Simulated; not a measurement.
## Run report: Ge, geometry relaxation (part 1 of 2)

The run: geometry relaxation of Ge (P-3m1, 4 atoms in the cell). Method and program: DFT PBE+D3(BJ), scalar-relativistic, plane waves, PAW, no spin polarisation.

The structure was made by swapping elements on the sites of another compound; it need not be a known phase. It belongs to a series of runs on one base structure; here: C -> Ge on all its sites, cell and atoms relaxed.

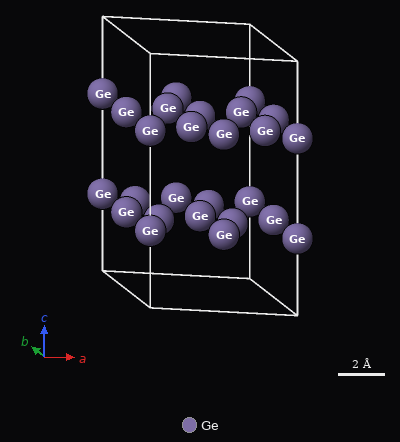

*The starting structure (spheres-only view of the 2 × 2 repeat of the cell, with the vacuum cut short, seen slightly off an axis).*

### Input
```yaml
crystal:
  lattice:
    - [3.2923152695, 0.0, 0.0]
    - [-1.6461576347, 2.8512286606, 0.0]
    - [0.0, 0.0, 31.9477372524]
  atoms:
    - { symbol: Ge, position: [0.0, 0.0, 0.5711557781] }
    - { symbol: Ge, position: [0.0, 0.0, 0.4288442219] }
    - { symbol: Ge, position: [0.3333333333, 0.6666666667, 0.4288237727] }
    - { symbol: Ge, position: [0.6666666667, 0.3333333333, 0.5711762273] }
basis:
  ecutwfc: 420
kpoints:
  mp_grid: { grid: [6, 6, 1] }
hamiltonian:
  xc: pbe
  dispersion: d3bj
scf:
  occupations: { method: gaussian, width: 0.1 }
output:
  forces: true
  stress: true
  eigenvalues: true
relax:
  adjacent_minimum: "off"
  f_tol: 0.05
  max_steps: 60
  cell: { stress_tol: 0.5 }
```

Machine: 1 thread of Arm Neoverse V2, 24 GiB of memory available, shared host.

Run as:
```bash
dft run input.yaml --threads 1 --pin off --max-ram 2560MiB --backend cpu --events-out ev --progress --plain --runs-dir out
```

### What the program printed
```
Engine: dft, aarch64-unknown-linux-gnu
Pseudopotentials: kind: paw
Pseudopotential: Ge, paw, valence charge 14, recommended cutoff 420 eV (normal), Ge.paw
Functional definition: PBE
  parameter kappa = 0.804
  parameter beta = 0.06672455060314922
  exchange = pbe_x(kappa = kappa, mu = beta*pi^2/3)
  correlation = pbe_c(beta = beta)
Crystal: 4 atoms, lattice volume = 299.898 Å³
Basis set: ecut = 420 eV, 5963 PW (Γ), exchange–correlation on 48×48×432 points (8 copies of the dense FFT grid, shifted against one another)
Bands: 34, of which v1, the nominal top of the filled ones, is band 28 counted from 1 (27 counted from 0)
Symmetry: 12 space group operations
Space group: P-3m1 (ITA 164), of the structure as read, at distance tolerance 6.7e-5 Å
k-points: 7 of 36
Non-local potential: Ge, projectors of the file, l = 0: 2, l = 1: 2, l = 2: 3, l = 3: 1
PAW form: soft (Blöchl's): semilocal exchange-correlation on the pseudo side does not see the compensation charge
PAW one-centre angular grid: Ge, 590 points (default); XC on 64 Gauss nodes
Initial density: superposition of atomic densities (neutral atoms: chi_scale 0, normalization atom), corrected by the library's trained network
Initial wavefunctions: pseudopotential atomic-orbital guess
Functional: x = pbe(κ = 0.804, μ = 0.2195149727645171), c = pbe(β = 0.06672455060314922)
SCF iter   1: F=—  HF=-17165.742506 eV  |F-HF|=—  |Δ(HF+E_count)|=         —  Δρ=2.53e-3  dr2=4.43e-2  ethr=1.77e-3  ⟨swp⟩=8.9  Hψ=1118  notcnv=0
preconditioner: auto → LDOS  [insulator: Δε(μ)=0.273 eV  Ē_g=24.342 eV  σ=0.100 eV  W_gap=0.50  n_scr=20 (ndim 8)  ℏωp=16.0 eV  f_vac=0.725  D(μ)=1.27/eV (n_scr^D=8)  ε∞_Penn≈1.4  β→1.0]
SCF iter   2: F=—  HF=-17165.733492 eV  |F-HF|=—  |Δ(HF+E_count)|=   9.01e-3  Δρ=1.29e-3  dr2=7.65e-3  ethr=7.90e-5  ⟨swp⟩=2.9  Hψ=489  notcnv=0  defer=7
SCF iter   3: F=—  HF=-17165.732138 eV  |F-HF|=—  |Δ(HF+E_count)|=   1.35e-3  Δρ=4.19e-4  dr2=5.18e-4  ethr=1.37e-5  ⟨swp⟩=2.0  Hψ=457  notcnv=0  defer=7
SCF iter   4: F=—  HF=-17165.731843 eV  |F-HF|=—  |Δ(HF+E_count)|=   2.95e-4  Δρ=9.45e-5  dr2=2.46e-5  ethr=9.25e-7  ⟨swp⟩=2.0  Hψ=428  notcnv=0  defer=7
SCF iter   5: F=—  HF=-17165.731818 eV  |F-HF|=—  |Δ(HF+E_count)|=   2.49e-5  Δρ=2.88e-5  dr2=3.55e-6  ethr=4.40e-8  ⟨swp⟩=2.0  Hψ=432  notcnv=0  defer=7
SCF iter   6: F=—  HF=-17165.731824 eV  |F-HF|=—  |Δ(HF+E_count)|=   5.83e-6  Δρ=1.15e-5  dr2=4.50e-7  ethr=6.33e-9  ⟨swp⟩=2.7  Hψ=495  notcnv=0  defer=7
iter 7 did not close the SCF: its close was put off until two iterations running show no level that it waits for move by more than its bar (scf_convergence_deferred on its scf_iter line)
SCF iter   7: F=-17165.731825 eV  HF=-17165.731825 eV  |F-HF|=1.02e-7  |Δ(HF+E_count)|=   6.13e-7  Δρ=2.71e-6  dr2=2.04e-8  ethr=1.79e-10  ⟨swp⟩=12.7  Hψ=1184  notcnv=0
iter 8 did not close the SCF: its close was put off until two iterations running show no level that it waits for move by more than its bar (scf_convergence_deferred on its scf_iter line)
SCF iter   8: F=-17165.731825 eV  HF=-17165.731825 eV  |F-HF|=2.00e-8  |Δ(HF+E_count)|=   8.67e-8  Δρ=1.09e-6  dr2=5.17e-9  ethr=3.64e-11  ⟨swp⟩=4.3  Hψ=857  notcnv=0
SCF iter   9: F=-17165.731825 eV  HF=-17165.731825 eV  |F-HF|=9.89e-9  |Δ(HF+E_count)|=   1.44e-8  Δρ=3.00e-7  dr2=2.00e-10  ethr=9.24e-12  ⟨swp⟩=3.1  Hψ=780  notcnv=0
SCF 1 converged in 9 iterations: F = -17165.731825 eV  dr2 = 2.00e-10
  greatest PAW one-centre occupation: 0.999 electrons in one spin orbital (limit 2), on the Ge atom at site 3 (counted from 0), in its partial waves of l = 2
relax step   1: F+E_penalty+E_count = -17165.73182478 eV  Δ(F+E_penalty+E_count) = +0.000e0 eV  max|allowed force component| = 1.182e-1 eV/Å  Δτ_max = 0.0000 Å  P = +25.946 GPa  Ω = 299.898 Å³  (9 SCF iters, dr2 threshold 1.00e-7 eV, accepted)
Crystal: 4 atoms, lattice volume = 329.618 Å³
Basis set: ecut = 420 eV, 6395 PW (Γ), exchange–correlation on 48×48×432 points (8 copies of the dense FFT grid, shifted against one another)
Initial density: handed on by an earlier stage of this run
Initial wavefunctions: those handed on with the density
iter 1 solved again at ethr=2.25e-4 eV; its pass at ethr=3.10e-3 eV (dr2=1.26e-1 eV) is discarded
SCF iter   1: F=—  HF=-17171.591282 eV  |F-HF|=—  |Δ(HF+E_count)|=         —  Δρ=4.76e-3  dr2=1.29e-1  ethr=2.25e-4  ⟨swp⟩=1.4  Hψ=1292  notcnv=0
preconditioner: auto → LDOS  [metal: Δε(μ)=0.000 eV  Ē_g=23.476 eV  σ=0.100 eV  W_gap=0.00  n_scr=20 (ndim 8)  ℏωp=15.3 eV  f_vac=0.729  D(μ)=1.25/eV (n_scr^D=8)  β→1.0]
SCF iter   2: F=—  HF=-17171.545580 eV  |F-HF|=—  |Δ(HF+E_count)|=   4.57e-2  Δρ=1.53e-3  dr2=7.07e-3  ethr=2.25e-4  ⟨swp⟩=3.4  Hψ=515  notcnv=0  defer=1
SCF iter   3: F=—  HF=-17171.547517 eV  |F-HF|=—  |Δ(HF+E_count)|=   1.94e-3  Δρ=7.57e-4  dr2=1.77e-3  ethr=1.26e-5  ⟨swp⟩=2.1  Hψ=505  notcnv=0  defer=9
SCF iter   4: F=—  HF=-17171.546394 eV  |F-HF|=—  |Δ(HF+E_count)|=   1.12e-3  Δρ=1.65e-4  dr2=1.55e-4  ethr=3.15e-6  ⟨swp⟩=2.0  Hψ=425  notcnv=0  defer=9
SCF iter   5: F=—  HF=-17171.546379 eV  |F-HF|=—  |Δ(HF+E_count)|=   1.46e-5  Δρ=5.74e-5  dr2=1.53e-5  ethr=2.77e-7  ⟨swp⟩=2.1  Hψ=422  notcnv=0  defer=10
SCF iter   6: F=—  HF=-17171.546393 eV  |F-HF|=—  |Δ(HF+E_count)|=   1.43e-5  Δρ=1.31e-5  dr2=1.14e-6  ethr=2.73e-8  ⟨swp⟩=2.0  Hψ=285  notcnv=0  defer=10
iter 7 did not close the SCF: its close was put off until two iterations running show no level that it waits for move by more than its bar (scf_convergence_deferred on its scf_iter line)
SCF iter   7: F=-17171.546394 eV  HF=-17171.546394 eV  |F-HF|=1.59e-8  |Δ(HF+E_count)|=   6.77e-7  Δρ=5.08e-6  dr2=1.02e-7  ethr=7.14e-10  ⟨swp⟩=12.9  Hψ=1305  notcnv=0
iter 8 did not close the SCF: its close was put off until two iterations running show no level that it waits for move by more than its bar (scf_convergence_deferred on its scf_iter line)
SCF iter   8: F=-17171.546394 eV  HF=-17171.546394 eV  |F-HF|=2.74e-8  |Δ(HF+E_count)|=   5.13e-8  Δρ=9.75e-7  dr2=3.80e-9  ethr=1.82e-10  ⟨swp⟩=3.7  Hψ=836  notcnv=0
SCF iter   9: F=-17171.546394 eV  HF=-17171.546394 eV  |F-HF|=6.50e-9  |Δ(HF+E_count)|=   2.19e-8  Δρ=4.24e-7  dr2=1.33e-9  ethr=6.79e-12  ⟨swp⟩=2.3  Hψ=769  notcnv=0
SCF 2 converged in 9 iterations: F = -17171.546394 eV  dr2 = 1.33e-9
relax step   2: F+E_penalty+E_count = -17171.54639411 eV  Δ(F+E_penalty+E_count) = -5.815e0 eV  max|allowed force component| = 1.250e-1 eV/Å  Δτ_max = 0.0043 Å  P = +15.962 GPa  Ω = 329.618 Å³  energy of the carried Pulay correction = -3.106e-3 eV  (9 SCF iters, dr2 threshold 4.00e-7 eV, accepted)
[... from here on the SCF iterations and repeated set-up lines of each step are left out, up to the last step ...]
SCF 3 converged in 7 iterations: F = -17175.193306 eV  dr2 = 8.93e-8
relax step   3: F+E_penalty+E_count = -17175.19330558 eV  Δ(F+E_penalty+E_count) = -3.647e0 eV  max|allowed force component| = 1.611e-1 eV/Å  Δτ_max = 0.0119 Å  P = +8.687 GPa  Ω = 360.925 Å³  energy of the carried Pulay correction = -6.078e-3 eV  (7 SCF iters, dr2 threshold 4.00e-7 eV, accepted)
SCF 4 converged in 9 iterations: F = -17177.115933 eV  dr2 = 1.26e-9
relax step   4: F+E_penalty+E_count = -17177.11593296 eV  Δ(F+E_penalty+E_count) = -1.923e0 eV  max|allowed force component| = 2.436e-1 eV/Å  Δτ_max = 0.0382 Å  P = +3.838 GPa  Ω = 391.710 Å³  energy of the carried Pulay correction = -8.741e-3 eV  (9 SCF iters, dr2 threshold 4.00e-7 eV, accepted)
SCF 5 converged in 7 iterations: F = -17177.886528 eV  dr2 = 5.10e-8
relax step   5: F+E_penalty+E_count = -17177.88652825 eV  Δ(F+E_penalty+E_count) = -7.706e-1 eV  max|allowed force component| = 4.749e-1 eV/Å  Δτ_max = 0.1961 Å  P = +1.149 GPa  Ω = 411.802 Å³  energy of the carried Pulay correction = -1.036e-2 eV  (7 SCF iters, dr2 threshold 4.00e-7 eV, accepted)
SCF 6 converged in 7 iterations: F = -17178.362876 eV  dr2 = 1.55e-8
relax step   6: F+E_penalty+E_count = -17178.36287565 eV  Δ(F+E_penalty+E_count) = -4.763e-1 eV  max|allowed force component| = 9.394e-1 eV/Å  Δτ_max = 0.1951 Å  P = -0.131 GPa  Ω = 419.984 Å³  energy of the carried Pulay correction = -1.099e-2 eV  (7 SCF iters, dr2 threshold 4.00e-7 eV, accepted)
SCF 7 converged in 8 iterations: F = -17178.725197 eV  dr2 = 3.85e-9
relax step   7: F+E_penalty+E_count = -17178.72519674 eV  Δ(F+E_penalty+E_count) = -3.623e-1 eV  max|allowed force component| = 7.300e-1 eV/Å  Δτ_max = 0.1946 Å  P = -0.854 GPa  Ω = 421.195 Å³  energy of the carried Pulay correction = -1.108e-2 eV  (8 SCF iters, dr2 threshold 4.00e-7 eV, accepted)
SCF 8 converged in 6 iterations: F = -17178.892199 eV  dr2 = 3.32e-7
relax step   8: F+E_penalty+E_count = -17178.89219939 eV  Δ(F+E_penalty+E_count) = -1.670e-1 eV  max|allowed force component| = 2.883e-1 eV/Å  Δτ_max = 0.2000 Å  P = -0.054 GPa  Ω = 397.941 Å³  energy of the carried Pulay correction = -9.252e-3 eV  (6 SCF iters, dr2 threshold 4.00e-7 eV, accepted)
SCF 9 converged in 7 iterations: F = -17178.977668 eV  dr2 = 2.21e-7
relax step   9: F+E_penalty+E_count = -17178.97766797 eV  Δ(F+E_penalty+E_count) = -8.547e-2 eV  max|allowed force component| = 2.581e-1 eV/Å  Δτ_max = 0.1702 Å  P = -0.597 GPa  Ω = 405.315 Å³  energy of the carried Pulay correction = -9.846e-3 eV  (7 SCF iters, dr2 threshold 4.00e-7 eV, accepted)
SCF 10 converged in 7 iterations: F = -17179.018549 eV  dr2 = 4.15e-8
relax step  10: F+E_penalty+E_count = -17179.01854855 eV  Δ(F+E_penalty+E_count) = -4.088e-2 eV  max|allowed force component| = 2.048e-2 eV/Å  Δτ_max = 0.1044 Å  P = +0.023 GPa  Ω = 377.330 Å³  energy of the carried Pulay correction = -7.527e-3 eV  (7 SCF iters, dr2 threshold 4.00e-7 eV, accepted)
SCF 11 converged in 8 iterations: F = -17179.023285 eV  dr2 = 6.85e-10
relax step  11: F+E_penalty+E_count = -17179.02328527 eV  Δ(F+E_penalty+E_count) = -4.737e-3 eV  max|allowed force component| = 3.720e-2 eV/Å  Δτ_max = 0.0549 Å  P = +0.128 GPa  Ω = 367.663 Å³  energy of the carried Pulay correction = -6.682e-3 eV  (8 SCF iters, accepted)
SCF 12 converged in 8 iterations: F = -17179.033433 eV  dr2 = 1.68e-9
relax step  12: F+E_penalty+E_count = -17179.03343254 eV  Δ(F+E_penalty+E_count) = -1.015e-2 eV  max|allowed force component| = 1.022e-1 eV/Å  Δτ_max = 0.1409 Å  P = +0.173 GPa  Ω = 347.532 Å³  energy of the carried Pulay correction = -4.842e-3 eV  (8 SCF iters, accepted)
SCF 13 converged in 6 iterations: F = -17179.040951 eV  dr2 = 3.87e-7
relax step  13: F+E_penalty+E_count = -17179.04095053 eV  Δ(F+E_penalty+E_count) = -7.518e-3 eV  max|allowed force component| = 1.109e-1 eV/Å  Δτ_max = 0.1321 Å  P = +0.222 GPa  Ω = 328.190 Å³  energy of the carried Pulay correction = -2.964e-3 eV  (6 SCF iters, dr2 threshold 4.00e-7 eV, accepted)
SCF 14 converged in 7 iterations: F = -17179.052134 eV  dr2 = 4.56e-8
relax step  14: F+E_penalty+E_count = -17179.05213354 eV  Δ(F+E_penalty+E_count) = -1.118e-2 eV  max|allowed force component| = 3.264e-2 eV/Å  Δτ_max = 0.1948 Å  P = +0.033 GPa  Ω = 310.088 Å³  energy of the carried Pulay correction = -1.099e-3 eV  (7 SCF iters, dr2 threshold 4.00e-7 eV, accepted)
SCF 15 converged in 8 iterations: F = -17179.056917 eV  dr2 = 1.32e-9
relax step  15: F+E_penalty+E_count = -17179.05691693 eV  Δ(F+E_penalty+E_count) = -4.783e-3 eV  max|allowed force component| = 6.931e-2 eV/Å  Δτ_max = 0.1877 Å  P = +0.088 GPa  Ω = 289.863 Å³  energy of the carried Pulay correction = +1.119e-3 eV  (8 SCF iters, accepted)
SCF 16 converged in 7 iterations: F = -17179.062621 eV  dr2 = 2.13e-8
relax step  16: F+E_penalty+E_count = -17179.06262059 eV  Δ(F+E_penalty+E_count) = -5.704e-3 eV  max|allowed force component| = 3.551e-2 eV/Å  Δτ_max = 0.1580 Å  P = +0.016 GPa  Ω = 278.167 Å³  energy of the carried Pulay correction = +2.473e-3 eV  (7 SCF iters, dr2 threshold 3.00e-7 eV, accepted)
SCF 17 converged in 8 iterations: F = -17179.224126 eV  dr2 = 2.97e-10
relax step  17: F+E_penalty+E_count = -17179.22412636 eV  Δ(F+E_penalty+E_count) = -1.615e-1 eV  max|allowed force component| = 3.307e-2 eV/Å  Δτ_max = 0.0000 Å  P = +0.888 GPa  Ω = 278.167 Å³  stress off target by 1.30e0 GPa  SCF on the basis re-selected at this cell (its energy is not comparable with the rows above)  (8 SCF iters)
SCF 18 converged in 6 iterations: F = -17179.274920 eV  dr2 = 1.19e-7
relax step  18: F+E_penalty+E_count = -17179.27492019 eV  Δ(F+E_penalty+E_count) = -5.079e-2 eV  max|allowed force component| = 3.537e-2 eV/Å  Δτ_max = 0.1300 Å  P = +0.090 GPa  Ω = 275.026 Å³  energy of the carried Pulay correction = +2.097e-4 eV  (6 SCF iters, dr2 threshold 4.00e-7 eV, accepted)
Basis set: ecut = 420 eV, 5393 PW (Γ), exchange–correlation on 54×54×270 points (8 copies of the dense FFT grid, shifted against one another)
iter 1 solved again at ethr=2.49e-7 eV; its pass at ethr=3.10e-3 eV (dr2=1.39e-4 eV) is discarded
SCF iter   1: F=—  HF=-17179.243976 eV  |F-HF|=—  |Δ(HF+E_count)|=         —  Δρ=6.34e-4  dr2=5.15e-5  ethr=2.49e-7  ⟨swp⟩=3.0  Hψ=1523  notcnv=0
preconditioner: auto → LDOS  [insulator: Δε(μ)=0.112 eV  Ē_g=22.017 eV  σ=0.100 eV  W_gap=0.56  n_scr=54 (ndim 8)  ℏωp=16.8 eV  f_vac=0.615  D(μ)=1.27/eV (n_scr^D=4)  ε∞_Penn≈1.6  β→1.0]
SCF iter   2: F=—  HF=-17179.274683 eV  |F-HF|=—  |Δ(HF+E_count)|=   3.07e-2  Δρ=4.79e-5  dr2=4.17e-5  ethr=9.20e-8  ⟨swp⟩=4.1  Hψ=578  notcnv=0  defer=1
SCF iter   3: F=—  HF=-17179.274322 eV  |F-HF|=—  |Δ(HF+E_count)|=   3.61e-4  Δρ=4.88e-5  dr2=4.34e-6  ethr=7.45e-8  ⟨swp⟩=2.3  Hψ=321  notcnv=0  defer=1
SCF iter   4: F=—  HF=-17179.274684 eV  |F-HF|=—  |Δ(HF+E_count)|=   3.62e-4  Δρ=1.52e-5  dr2=1.93e-6  ethr=7.74e-9  ⟨swp⟩=2.6  Hψ=456  notcnv=0  defer=1
SCF iter   5: F=—  HF=-17179.274703 eV  |F-HF|=—  |Δ(HF+E_count)|=   1.91e-5  Δρ=1.86e-6  dr2=2.40e-8  ethr=3.44e-9  ⟨swp⟩=3.0  Hψ=449  notcnv=0  defer=1
SCF iter   6: F=-17179.274703 eV  HF=-17179.274703 eV  |F-HF|=9.68e-9  |Δ(HF+E_count)|=   5.50e-7  Δρ=3.58e-7  dr2=7.01e-10  ethr=7.14e-12  ⟨swp⟩=9.3  Hψ=961  notcnv=0
SCF 19 converged in 6 iterations: F = -17179.274703 eV  dr2 = 7.01e-10
relax step  19: F+E_penalty+E_count = -17179.27470320 eV  Δ(F+E_penalty+E_count) = +2.170e-4 eV  max|allowed force component| = 3.531e-2 eV/Å  Δτ_max = 0.0000 Å  P = +0.092 GPa  Ω = 275.026 Å³  stress off target by 1.08e-1 GPa  SCF on the basis re-selected at this cell (its energy is not comparable with the rows above)  (6 SCF iters)
```

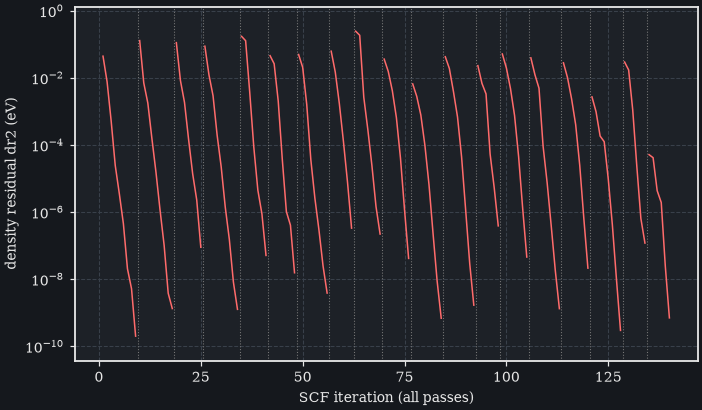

*Convergence of the self-consistent field: density residual dr2 against the SCF iteration. The dotted lines part the SCF passes of the relaxation: geometry steps, rejected trials and re-solves on a re-selected basis.*

The 19 passes take 6 to 9 iterations each, 140 in all.

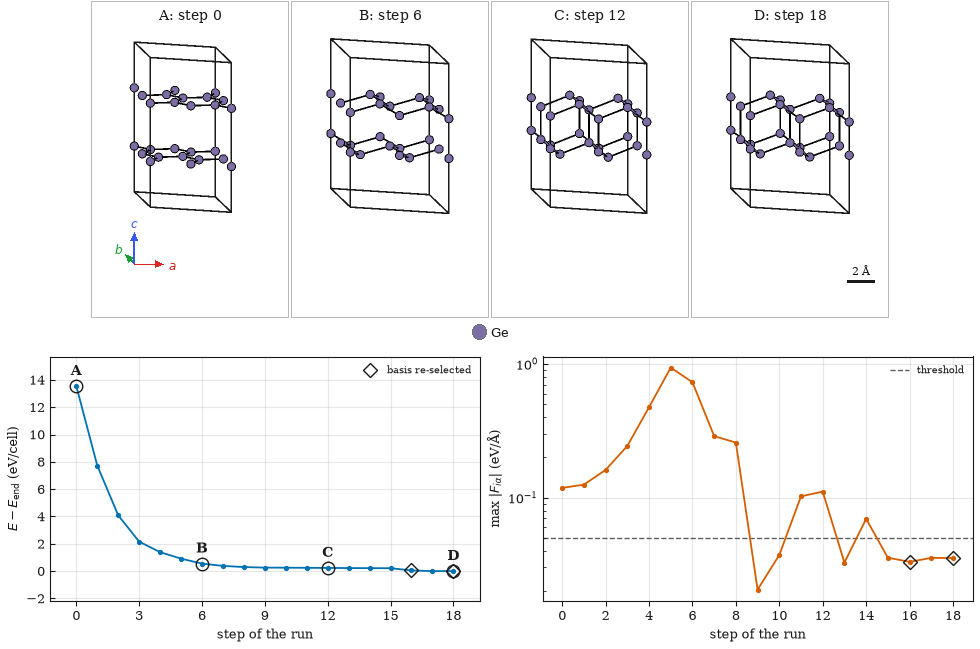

*Frames of the relaxation (ball-and-stick view of the 2 × 2 repeat of the cell, with the vacuum cut short, seen slightly off an axis) above the curves, on which the letters mark them (the first geometry is step 0 here and step 1 in the log).*

Run time: the PBE+D3(BJ) cell relaxation behind this (4 atoms in its input) needed 88 s (wall time) on one thread of Arm Neoverse V2. The machine was shared, and the program was a development build.
